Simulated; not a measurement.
**Run report: SiS2, geometry relaxation (part 1 of 2)**

The run: geometry relaxation of SiS2 (P-3m1, 3 atoms in the cell). Method and program: DFT PBE+D3(BJ), scalar-relativistic, plane waves, PAW, no spin polarisation.

The structure was made by swapping elements on the sites of another compound; it need not be a known phase. It belongs to a series of runs on one base structure; here: Hf -> Si on all its sites, cell and atoms relaxed. Figures and captions count atoms from 1; the log counts them from 0 in places.

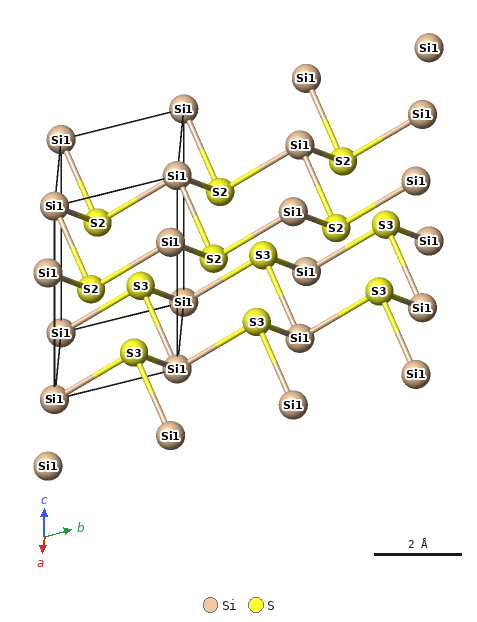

Figure 1. The starting structure (ball-and-stick view of the cell of the calculation, repeated 2 × 3 × 1, seen at an oblique angle; atoms are numbered from 1 in the order of the input).

### Input file
```yaml
crystal:
  lattice:
    - [3.1985937575, 0.0, 0.0]
    - [-1.5992968788, 2.7700634504, 0.0]
    - [0.0, 0.0, 5.1186433988]
  atoms:
    - { symbol: Si, position: [0.0, 0.0, 0.0] }
    - { symbol: S, position: [0.6666666667, 0.3333333333, 0.7476059822] }
    - { symbol: S, position: [0.3333333333, 0.6666666667, 0.2523940178] }
basis:
  ecutwfc: 420
kpoints:
  mp_grid: { grid: [6, 6, 4] }
hamiltonian:
  xc: pbe
  dispersion: d3bj
scf:
  occupations: { method: gaussian, width: 0.1 }
output:
  forces: true
  stress: true
  eigenvalues: true
relax:
  adjacent_minimum: "off"
  f_tol: 0.05
  max_steps: 60
  cell: { stress_tol: 0.5 }
```

Launched with:
```bash
dft run input.yaml --threads 1 --pin off --max-ram 2560MiB --backend cpu --events-out ev --progress --plain --runs-dir out
```

### What the program printed
```
Engine: dft, x86_64-unknown-linux-gnu
Pseudopotentials: kind: paw
Pseudopotential: Si, paw, valence charge 4, recommended cutoff 420 eV (normal), Si.paw
Pseudopotential: S, paw, valence charge 6, recommended cutoff 420 eV (normal), S.paw
Functional definition: PBE
  parameter kappa = 0.804
  parameter beta = 0.06672455060314922
  exchange = pbe_x(kappa = kappa, mu = beta*pi^2/3)
  correlation = pbe_c(beta = beta)
Crystal: 3 atoms, lattice volume = 45.353 Å³
Basis set: ecut = 420 eV, 905 PW (Γ), exchange–correlation on 48×48×72 points (8 copies of the dense FFT grid, shifted against one another)
Bands: 12, of which v1, the nominal top of the filled ones, is band 8 counted from 1 (7 counted from 0)
Symmetry: 12 space group operations
Space group: P-3m1 (ITA 164), of the structure as read, at distance tolerance 3.6e-5 Å
k-points: 24 of 144
Non-local potential: Si, projectors of the file, l = 0: 2, l = 1: 2, l = 2: 2
Non-local potential: S, projectors of the file, l = 0: 2, l = 1: 2, l = 2: 2
PAW form: soft (Blöchl's): semilocal exchange-correlation on the pseudo side does not see the compensation charge
PAW one-centre angular grid: Si, 110 points (default); XC on 64 Gauss nodes
PAW one-centre angular grid: S, 110 points (default); XC on 64 Gauss nodes
Initial density: superposition of atomic densities (neutral atoms: chi_scale 0, normalization atom), corrected by the library's trained network
Initial wavefunctions: pseudopotential atomic-orbital guess
Functional: x = pbe(κ = 0.804, μ = 0.2195149727645171), c = pbe(β = 0.06672455060314922)
SCF iter   1: F=—  HF=-2442.350794 eV  |F-HF|=—  |Δ(HF+E_count)|=         —  Δρ=2.80e-3  dr2=4.48e-3  ethr=1.77e-3  ⟨swp⟩=5.7  Hψ=1935  notcnv=0
preconditioner: auto → none  [insulator: Δε(μ)=0.560 eV  Ē_g=11.433 eV  σ=0.100 eV  W_gap=1.00  n_scr=8 (ndim 8)  ℏωp=22.1 eV  f_vac=0.000  D(μ)=0.00/eV (n_scr^D=0)  ε∞_Penn≈4.7]
SCF iter   2: F=—  HF=-2442.348427 eV  |F-HF|=—  |Δ(HF+E_count)|=   2.37e-3  Δρ=1.54e-3  dr2=1.38e-3  ethr=2.80e-5  ⟨swp⟩=2.4  Hψ=633  notcnv=0
SCF iter   3: F=—  HF=-2442.348289 eV  |F-HF|=—  |Δ(HF+E_count)|=   1.38e-4  Δρ=7.70e-4  dr2=1.39e-4  ethr=8.61e-6  ⟨swp⟩=2.1  Hψ=398  notcnv=0
SCF iter   4: F=—  HF=-2442.348474 eV  |F-HF|=—  |Δ(HF+E_count)|=   1.85e-4  Δρ=1.38e-4  dr2=8.35e-6  ethr=8.71e-7  ⟨swp⟩=2.0  Hψ=475  notcnv=0
SCF iter   5: F=—  HF=-2442.348561 eV  |F-HF|=—  |Δ(HF+E_count)|=   8.68e-5  Δρ=2.87e-5  dr2=3.68e-7  ethr=5.22e-8  ⟨swp⟩=2.5  Hψ=420  notcnv=0
SCF iter   6: F=-2442.348561 eV  HF=-2442.348561 eV  |F-HF|=1.26e-8  |Δ(HF+E_count)|=   3.17e-7  Δρ=4.04e-6  dr2=1.75e-8  ethr=6.25e-10  ⟨swp⟩=6.0  Hψ=1520  notcnv=0
SCF 1 converged in 6 iterations: F = -2442.348561 eV  dr2 = 1.75e-8
  greatest PAW one-centre occupation: 0.871 electrons in one spin orbital (limit 2), on the S atom at site 2 (counted from 0), in its partial waves of l = 0
relax step   1: F+E_penalty+E_count = -2442.34856092 eV  Δ(F+E_penalty+E_count) = +0.000e0 eV  max|allowed force component| = 3.368e-1 eV/Å  Δτ_max = 0.0000 Å  P = +11.269 GPa  Ω = 45.353 Å³  (6 SCF iters, dr2 threshold 1.00e-7 eV, accepted)
Crystal: 3 atoms, lattice volume = 49.630 Å³
Basis set: ecut = 420 eV, 989 PW (Γ), exchange–correlation on 48×48×72 points (8 copies of the dense FFT grid, shifted against one another)
Initial density: handed on by an earlier stage of this run
Initial wavefunctions: those handed on with the density
iter 1 solved again at ethr=2.29e-4 eV; its pass at ethr=3.10e-3 eV (dr2=3.67e-2 eV) is discarded
SCF iter   1: F=—  HF=-2442.507393 eV  |F-HF|=—  |Δ(HF+E_count)|=         —  Δρ=7.13e-3  dr2=3.64e-2  ethr=2.29e-4  ⟨swp⟩=1.0  Hψ=2262  notcnv=0
preconditioner: auto → none  [insulator: Δε(μ)=0.840 eV  Ē_g=11.170 eV  σ=0.100 eV  W_gap=1.00  n_scr=8 (ndim 8)  ℏωp=21.1 eV  f_vac=0.004  D(μ)=0.00/eV (n_scr^D=0)  ε∞_Penn≈4.6]
SCF iter   2: F=—  HF=-2442.499865 eV  |F-HF|=—  |Δ(HF+E_count)|=   7.53e-3  Δρ=3.36e-3  dr2=6.39e-3  ethr=2.27e-4  ⟨swp⟩=2.0  Hψ=474  notcnv=0
SCF iter   3: F=—  HF=-2442.499132 eV  |F-HF|=—  |Δ(HF+E_count)|=   7.32e-4  Δρ=1.50e-3  dr2=8.64e-4  ethr=4.00e-5  ⟨swp⟩=2.2  Hψ=403  notcnv=0
SCF iter   4: F=—  HF=-2442.499281 eV  |F-HF|=—  |Δ(HF+E_count)|=   1.49e-4  Δρ=6.77e-4  dr2=1.77e-4  ethr=5.40e-6  ⟨swp⟩=2.0  Hψ=411  notcnv=0
SCF iter   5: F=—  HF=-2442.499260 eV  |F-HF|=—  |Δ(HF+E_count)|=   2.03e-5  Δρ=1.43e-4  dr2=7.70e-6  ethr=1.11e-6  ⟨swp⟩=2.8  Hψ=492  notcnv=0
SCF iter   6: F=-2442.499263 eV  HF=-2442.499263 eV  |F-HF|=3.08e-8  |Δ(HF+E_count)|=   2.23e-6  Δρ=1.60e-5  dr2=1.09e-7  ethr=1.87e-9  ⟨swp⟩=4.5  Hψ=1686  notcnv=0
SCF 2 converged in 6 iterations: F = -2442.499263 eV  dr2 = 1.09e-7
  greatest PAW one-centre occupation: 0.868 electrons in one spin orbital (limit 2), on the S atom at site 2 (counted from 0), in its partial waves of l = 0
relax step   2: F+E_penalty+E_count = -2442.49926263 eV  Δ(F+E_penalty+E_count) = -1.507e-1 eV  max|allowed force component| = 5.712e-1 eV/Å  Δτ_max = 0.0737 Å  P = +4.365 GPa  Ω = 49.630 Å³  energy of the carried Pulay correction = -4.278e-4 eV  (6 SCF iters, dr2 threshold 3.00e-7 eV, accepted)
Crystal: 3 atoms, lattice volume = 51.163 Å³
Basis set: ecut = 420 eV, 1003 PW (Γ), exchange–correlation on 48×48×72 points (8 copies of the dense FFT grid, shifted against one another)
iter 1 solved again at ethr=2.06e-5 eV; its pass at ethr=3.10e-3 eV (dr2=3.30e-3 eV) is discarded
SCF iter   1: F=—  HF=-2442.532161 eV  |F-HF|=—  |Δ(HF+E_count)|=         —  Δρ=2.18e-3  dr2=3.34e-3  ethr=2.06e-5  ⟨swp⟩=1.3  Hψ=2150  notcnv=0
preconditioner: auto → none  [insulator: Δε(μ)=0.983 eV  Ē_g=11.072 eV  σ=0.100 eV  W_gap=1.00  n_scr=8 (ndim 8)  ℏωp=20.8 eV  f_vac=0.002  D(μ)=0.00/eV (n_scr^D=0)  ε∞_Penn≈4.5]
SCF iter   2: F=—  HF=-2442.531579 eV  |F-HF|=—  |Δ(HF+E_count)|=   5.82e-4  Δρ=1.00e-3  dr2=6.10e-4  ethr=2.06e-5  ⟨swp⟩=2.1  Hψ=417  notcnv=0
SCF iter   3: F=—  HF=-2442.531515 eV  |F-HF|=—  |Δ(HF+E_count)|=   6.45e-5  Δρ=4.97e-4  dr2=9.04e-5  ethr=3.81e-6  ⟨swp⟩=2.0  Hψ=403  notcnv=0
SCF iter   4: F=—  HF=-2442.531517 eV  |F-HF|=—  |Δ(HF+E_count)|=   2.37e-6  Δρ=2.19e-4  dr2=1.89e-5  ethr=5.65e-7  ⟨swp⟩=1.7  Hψ=363  notcnv=0
SCF iter   5: F=—  HF=-2442.531520 eV  |F-HF|=—  |Δ(HF+E_count)|=   2.65e-6  Δρ=4.55e-5  dr2=7.83e-7  ethr=1.18e-7  ⟨swp⟩=2.6  Hψ=489  notcnv=0
SCF iter   6: F=-2442.531520 eV  HF=-2442.531520 eV  |F-HF|=2.59e-9  |Δ(HF+E_count)|=   2.38e-7  Δρ=5.27e-6  dr2=1.19e-8  ethr=1.87e-9  ⟨swp⟩=5.7  Hψ=1438  notcnv=0
SCF 3 converged in 6 iterations: F = -2442.531520 eV  dr2 = 1.19e-8
relax step   3: F+E_penalty+E_count = -2442.53151986 eV  Δ(F+E_penalty+E_count) = -3.226e-2 eV  max|allowed force component| = 3.627e-1 eV/Å  Δτ_max = 0.0150 Å  P = +1.966 GPa  Ω = 51.163 Å³  energy of the carried Pulay correction = -5.720e-4 eV  (6 SCF iters, dr2 threshold 3.00e-7 eV, accepted)
Crystal: 3 atoms, lattice volume = 52.536 Å³
Basis set: ecut = 420 eV, 1051 PW (Γ), exchange–correlation on 48×48×72 points (8 copies of the dense FFT grid, shifted against one another)
iter 1 solved again at ethr=1.40e-5 eV; its pass at ethr=3.10e-3 eV (dr2=2.24e-3 eV) is discarded
SCF iter   1: F=—  HF=-2442.550598 eV  |F-HF|=—  |Δ(HF+E_count)|=         —  Δρ=2.23e-3  dr2=2.24e-3  ethr=1.40e-5  ⟨swp⟩=1.5  Hψ=2252  notcnv=0
preconditioner: auto → none  [insulator: Δε(μ)=1.251 eV  Ē_g=10.991 eV  σ=0.100 eV  W_gap=1.00  n_scr=10 (ndim 8)  ℏωp=20.5 eV  f_vac=0.004  D(μ)=0.00/eV (n_scr^D=0)  ε∞_Penn≈4.5]
SCF iter   2: F=—  HF=-2442.550364 eV  |F-HF|=—  |Δ(HF+E_count)|=   2.34e-4  Δρ=1.02e-3  dr2=4.55e-4  ethr=1.40e-5  ⟨swp⟩=2.2  Hψ=409  notcnv=0
SCF iter   3: F=—  HF=-2442.550369 eV  |F-HF|=—  |Δ(HF+E_count)|=   4.99e-6  Δρ=4.45e-4  dr2=8.38e-5  ethr=2.84e-6  ⟨swp⟩=2.0  Hψ=397  notcnv=0
SCF iter   4: F=—  HF=-2442.550385 eV  |F-HF|=—  |Δ(HF+E_count)|=   1.58e-5  Δρ=5.36e-5  dr2=8.82e-7  ethr=5.24e-7  ⟨swp⟩=2.8  Hψ=479  notcnv=0
iter 5 did not close the SCF: its close was put off for the readings that it lacked (scf_convergence_deferred on its scf_iter line)
SCF iter   5: F=-2442.550386 eV  HF=-2442.550386 eV  |F-HF|=1.15e-8  |Δ(HF+E_count)|=   9.24e-7  Δρ=5.70e-6  dr2=1.43e-8  ethr=5.51e-9  ⟨swp⟩=2.3  Hψ=454  notcnv=0
SCF iter   6: F=-2442.550386 eV  HF=-2442.550386 eV  |F-HF|=5.94e-10  |Δ(HF+E_count)|=   1.84e-8  Δρ=9.63e-7  dr2=2.70e-10  ethr=8.92e-11  ⟨swp⟩=2.0  Hψ=972  notcnv=0
SCF 4 converged in 6 iterations: F = -2442.550386 eV  dr2 = 2.70e-10
relax step   4: F+E_penalty+E_count = -2442.55038583 eV  Δ(F+E_penalty+E_count) = -1.887e-2 eV  max|allowed force component| = 3.672e-2 eV/Å  Δτ_max = 0.0119 Å  P = +0.143 GPa  Ω = 52.536 Å³  energy of the carried Pulay correction = -6.973e-4 eV  (6 SCF iters, dr2 threshold 3.00e-7 eV, accepted)
Crystal: 3 atoms, lattice volume = 53.073 Å³
iter 1 solved again at ethr=2.19e-6 eV; its pass at ethr=3.10e-3 eV (dr2=3.50e-4 eV) is discarded
SCF iter   1: F=—  HF=-2442.551448 eV  |F-HF|=—  |Δ(HF+E_count)|=         —  Δρ=1.05e-3  dr2=2.95e-4  ethr=2.19e-6  ⟨swp⟩=3.0  Hψ=2197  notcnv=0
preconditioner: auto → none  [insulator: Δε(μ)=1.362 eV  Ē_g=10.993 eV  σ=0.100 eV  W_gap=1.00  n_scr=10 (ndim 8)  ℏωp=20.4 eV  f_vac=0.005  D(μ)=0.00/eV (n_scr^D=0)  ε∞_Penn≈4.4]
SCF iter   2: F=—  HF=-2442.551437 eV  |F-HF|=—  |Δ(HF+E_count)|=   1.09e-5  Δρ=5.09e-4  dr2=6.91e-5  ethr=1.85e-6  ⟨swp⟩=1.9  Hψ=408  notcnv=0
SCF iter   3: F=—  HF=-2442.551459 eV  |F-HF|=—  |Δ(HF+E_count)|=   2.24e-5  Δρ=1.04e-4  dr2=2.12e-5  ethr=4.32e-7  ⟨swp⟩=2.3  Hψ=445  notcnv=0
iter 4 did not close the SCF: its close was put off for the readings that it lacked (scf_convergence_deferred on its scf_iter line)
SCF iter   4: F=-2442.551455 eV  HF=-2442.551455 eV  |F-HF|=1.18e-7  |Δ(HF+E_count)|=   4.77e-6  Δρ=2.58e-5  dr2=2.57e-7  ethr=1.33e-7  ⟨swp⟩=2.0  Hψ=404  notcnv=0
iter 5 did not close the SCF: its close was put off for the readings that it lacked (scf_convergence_deferred on its scf_iter line)
SCF iter   5: F=-2442.551455 eV  HF=-2442.551455 eV  |F-HF|=3.20e-9  |Δ(HF+E_count)|=   1.67e-7  Δρ=3.16e-6  dr2=3.09e-9  ethr=1.61e-9  ⟨swp⟩=2.3  Hψ=487  notcnv=0
SCF iter   6: F=-2442.551455 eV  HF=-2442.551455 eV  |F-HF|=3.41e-10  |Δ(HF+E_count)|=   3.83e-9  Δρ=6.57e-7  dr2=1.23e-10  ethr=1.93e-11  ⟨swp⟩=1.6  Hψ=905  notcnv=0
SCF 5 converged in 6 iterations: F = -2442.551455 eV  dr2 = 1.23e-10
relax step   5: F+E_penalty+E_count = -2442.55145487 eV  Δ(F+E_penalty+E_count) = -1.069e-3 eV  max|allowed force component| = 2.231e-2 eV/Å  Δτ_max = 0.0125 Å  P = +0.090 GPa  Ω = 53.073 Å³  energy of the carried Pulay correction = -7.453e-4 eV  (6 SCF iters, dr2 threshold 3.00e-7 eV, accepted)
Basis set: ecut = 420 eV, 1051 PW (Γ), exchange–correlation on 48×48×80 points (8 copies of the dense FFT grid, shifted against one another)
Initial wavefunctions: pseudopotential atomic-orbital guess (no wavefunctions were taken with the density)
iter 1 solved again at ethr=8.41e-7 eV; its pass at ethr=3.10e-3 eV (dr2=1.35e-4 eV) is discarded
```

The PBE+D3(BJ) cell relaxation behind this (3 atoms in its input) needed 3.2 s on one thread of Intel Xeon Platinum 8559C (Emerald Rapids), with a peak memory of 0.37 GiB. The host was shared with other jobs. The program was a development build.
